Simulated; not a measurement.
**Single-point calculation of AlGaN$_{2}$ (part 1 of 2)**

System: AlGaN$_{2}$ (slab, 20 atoms in the cell).
Method: DFT PBEsol, scalar-relativistic, plane waves, PAW, no spin polarisation.

The structure derives from a Materials Project entry. It belongs to a series of runs on one base structure; here: (1 0 1) slab cut from the bulk. Figures and captions count atoms from 1; the log counts them from 0 in places.

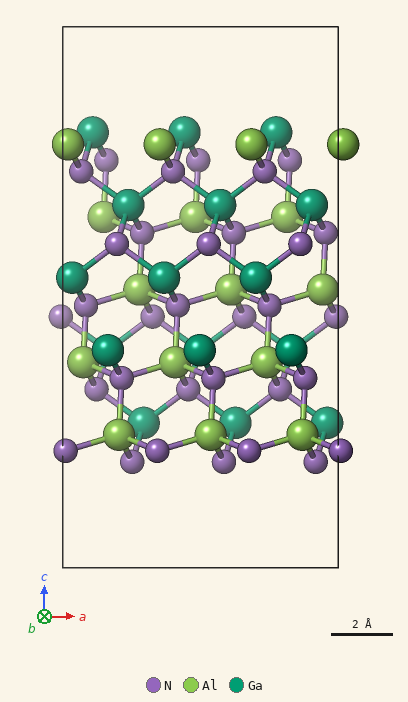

*The input geometry (ball-and-stick view of the 3 × 1 repeat of the cell, with the vacuum cut short, along the b axis). An atom can appear more than once, as a periodic image.*

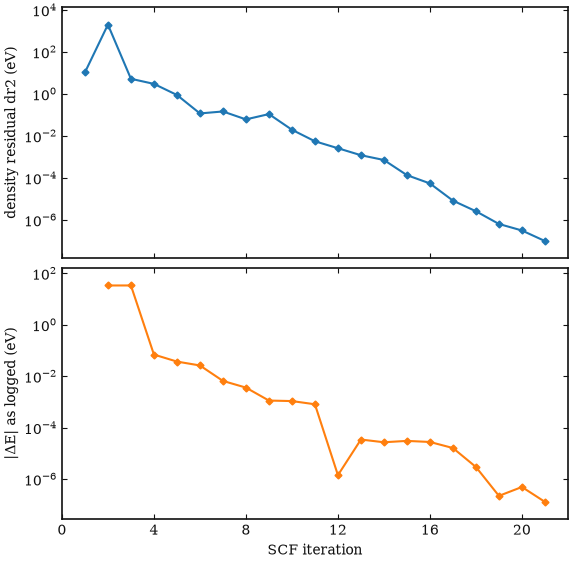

*Convergence of the self-consistent field: density residual dr2 and size of the energy change against the SCF iteration.*

The residual comes down, with one marked jump up, by a factor of about 200, at step 2.

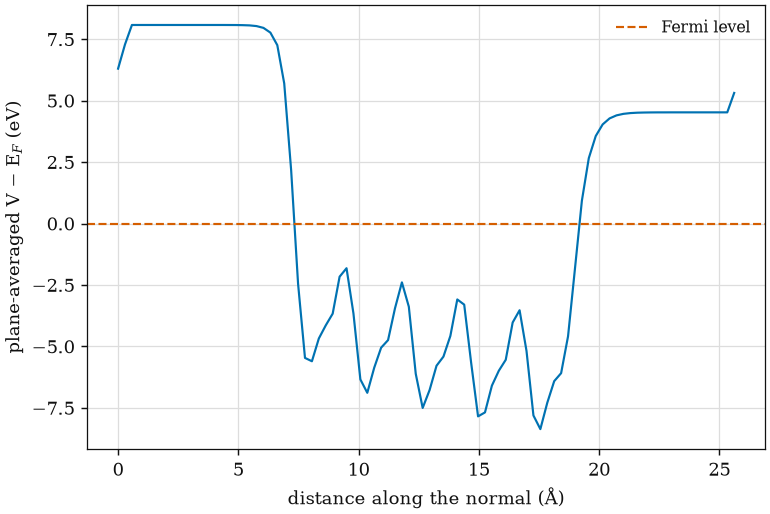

*Plane average of the electrostatic potential energy of an electron across the cell, from the Fermi level.*

The vacuum level lies 4.52 eV above the Fermi level on the upper side and 8.08 eV on the lower.

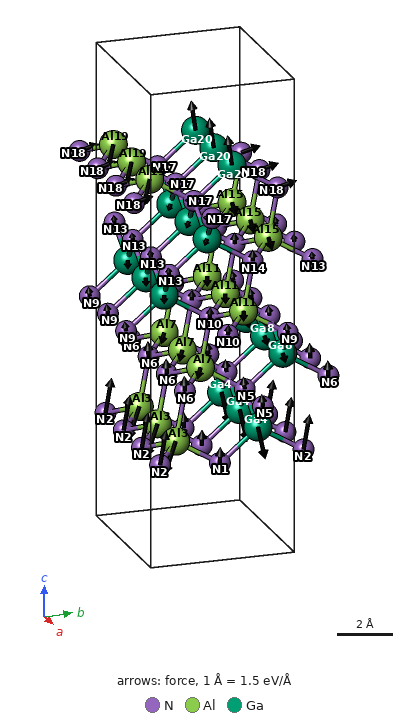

*Forces on the atoms as black arrows (ball-and-stick view of the 3 × 1 repeat of the cell, with the vacuum cut short, seen slightly off an axis; bonded neighbours outside the cell are drawn too; atoms are numbered from 1 in the order of the input).*

The largest act on N2 (2.02 eV/Å); Al3 (1.99 eV/Å); Ga4 (1.92 eV/Å); Ga20 (1.74 eV/Å), among others. The geometry is not a stationary point of this energy.

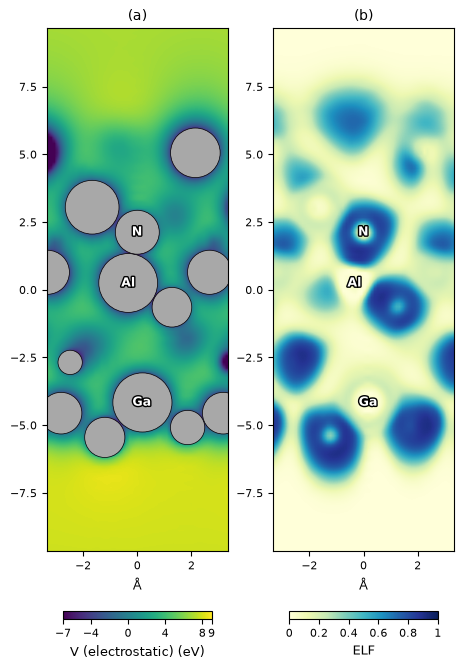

*(a) electrostatic potential energy of an electron; (b) ELF on the (11̄0) plane of the calculation cell, a cut from vacuum to vacuum. Grey discs, where drawn, cover atomic cores.*

Atoms in the plane: Ga, Al and N. Al–N (1.91 Å): the ELF is about 0.90 at the midpoint. In a PAW calculation such maps are meaningful between the atoms, not at the nuclei.

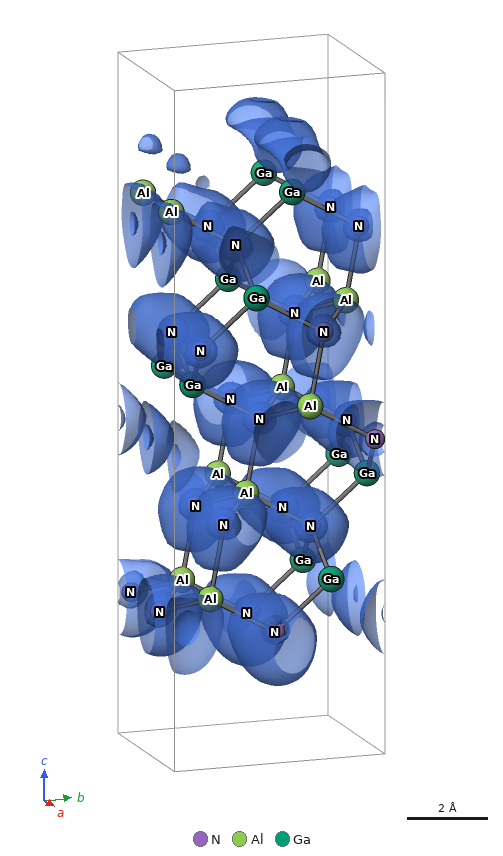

*Isosurface of the ELF at 0.65 (blue), seen slightly off an axis. Core shells and regions of very low density are left out. Sticks mark near contacts.*

Along the contacts the grid gives the following. Al–N (1.90 Å): the ELF peaks at about 0.90 between the atoms (a polar covalent bond). Ga–N (1.93 Å): the ELF is about 0.45 at the midpoint.

The input and output of the run follow.

### Input file
```yaml
crystal:
  lattice:
    - [3.1466768006, 0.0, 0.0]
    - [-1.5733384003, 5.7791995287, 0.0]
    - [0.0, 0.0, 25.9023915305]
  atoms:
    - { symbol: "N", position: [0.7561634817, 0.5123269634, 0.2895485535] }
    - { symbol: "N", position: [0.0303488791, 0.0606977582, 0.3036615558] }
    - { symbol: Al, position: [0.611356683, 0.2227133661, 0.3241002017] }
    - { symbol: Ga, position: [0.8807896848, 0.7615793696, 0.3393471501] }
    - { symbol: "N", position: [0.367336697, 0.7346733941, 0.3823246276] }
    - { symbol: "N", position: [0.6415220944, 0.2830441889, 0.3964376299] }
    - { symbol: Al, position: [0.2225298984, 0.4450597967, 0.4168762758] }
    - { symbol: Ga, position: [0.4919629001, 0.9839258003, 0.4321232242] }
    - { symbol: "N", position: [0.9785099124, 0.9570198247, 0.4751007017] }
    - { symbol: "N", position: [0.2526953098, 0.5053906196, 0.489213704] }
    - { symbol: Al, position: [0.8337031137, 0.6674062274, 0.5096523499] }
    - { symbol: Ga, position: [0.1031361155, 0.206272231, 0.5248992983] }
    - { symbol: "N", position: [0.5896831277, 0.1793662554, 0.5678767758] }
    - { symbol: "N", position: [0.8638685251, 0.7277370502, 0.5819897781] }
    - { symbol: Al, position: [0.444876329, 0.8897526581, 0.6024284241] }
    - { symbol: Ga, position: [0.7143093308, 0.4286186616, 0.6176753724] }
    - { symbol: "N", position: [0.200856343, 0.4017126861, 0.6606528499] }
    - { symbol: "N", position: [0.4750417404, 0.9500834809, 0.6747658522] }
    - { symbol: Al, position: [0.0560495444, 0.1120990887, 0.6952044982] }
    - { symbol: Ga, position: [0.3254825461, 0.6509650923, 0.7104514465] }
basis:
  ecutwfc: 420
kpoints:
  mp_grid: { grid: [9, 5, 1] }
hamiltonian:
  xc: pbesol
scf:
  occupations: { method: gaussian, width: 0.05 }
output:
  forces: true
  stress: true
  eigenvalues: true
  write_density: true
  write_potential: true
  elf: true
  volumetric_format: npy
efield:
  axis: 3
  dipole_correction: true
  ramp_width: 0.04
```

Command:
```bash
dft run input.yaml --threads 2 --pin off --max-ram 5120MiB --backend cpu --events-out ev --progress --plain --runs-dir out
```

### The program's output
```
Warning: crystal.symmetry: narrowed to the stabiliser of the k-point mesh — unitary ops 2 → 1; excluded 1 operation that carries a point of the 9×5×1 mesh (shift [0, 0, 0]) off the mesh (the run samples exactly the mesh kpoints.mp_grid names, as under crystal.symmetry.detect: false, and its converged state has the mesh's symmetry, not the crystal's; ε∞, the Born charges and the force constants of a linear response (`dielectric:` by the response, `phonons.method: dfpt`) are averaged over those of the crystal's operations that the state keeps within a tolerance, where `mesh_tensors`, `unaveraged_element` or `gamma_mean_max_change_ev_ang2` stands beside them; a row that `dielectric.field_direction` solves alone is averaged likewise, with nothing beside; a Γ-centred mesh of equal divisions is mapped onto itself by every operation and keeps the whole group, as does a half-shifted one under kpoints.further_shifts: images)
Engine: dft, aarch64-unknown-linux-gnu
Pseudopotentials: kind: paw
Pseudopotential: N, paw, valence charge 5, recommended cutoff 420 eV (normal), N.paw
Pseudopotential: Al, paw, valence charge 3, recommended cutoff 420 eV (normal), Al.paw
Pseudopotential: Ga, paw, valence charge 13, recommended cutoff 420 eV (normal), Ga.paw
Functional definition: PBEsol
  exchange = pbesol_x
  correlation = pbesol_c
Crystal: 20 atoms, lattice volume = 471.042 Å³
Basis set: ecut = 420 eV, 9169 PW (Γ), exchange–correlation on 48×90×360 points (8 copies of the dense FFT grid, shifted against one another)
Bands: 85, of which v1, the nominal top of the filled ones, is band 65 counted from 1 (64 counted from 0)
Symmetry: 1 space group operations
k-points: 23 of 45 (time reversal used)
Non-local potential: N, projectors of the file, l = 0: 2, l = 1: 2, l = 2: 1
Non-local potential: Al, projectors of the file, l = 0: 2, l = 1: 2, l = 2: 1
Non-local potential: Ga, projectors of the file, l = 0: 2, l = 1: 2, l = 2: 3, l = 3: 1
PAW form: soft (Blöchl's): semilocal exchange-correlation on the pseudo side does not see the compensation charge
PAW frozen core: N, regenerated for the run's functional, and the local potential with it (the file was generated under x = pbe(κ = 0.804, μ = 0.2195149727645171), c = pbe(β = 0.06672455060314922))
PAW frozen core: Al, regenerated for the run's functional, and the local potential with it (the file was generated under x = pbe(κ = 0.804, μ = 0.2195149727645171), c = pbe(β = 0.06672455060314922))
PAW frozen core: Ga, regenerated for the run's functional, and the local potential with it (the file was generated under x = pbe(κ = 0.804, μ = 0.2195149727645171), c = pbe(β = 0.06672455060314922))
PAW one-centre angular grid: N, 110 points (default); XC on 64 Gauss nodes
PAW one-centre angular grid: Al, 110 points (default); XC on 64 Gauss nodes
PAW one-centre angular grid: Ga, 590 points (default); XC on 64 Gauss nodes
Initial density: superposition of atomic densities (neutral atoms: chi_scale 0, normalization atom), corrected by the library's trained network
Initial wavefunctions: pseudopotential atomic-orbital guess
Functional: x = pbesol(κ = 0.804, μ = 0.12345679012345678), c = pbesol(β = 0.046)
```

The PBEsol single point behind this (20 atoms in its input) took 1.8 min (wall time) on 2 threads of Arm Neoverse V2, with a peak memory of 1.1 GiB. The host was shared, so the time is rough. The program was a development build.
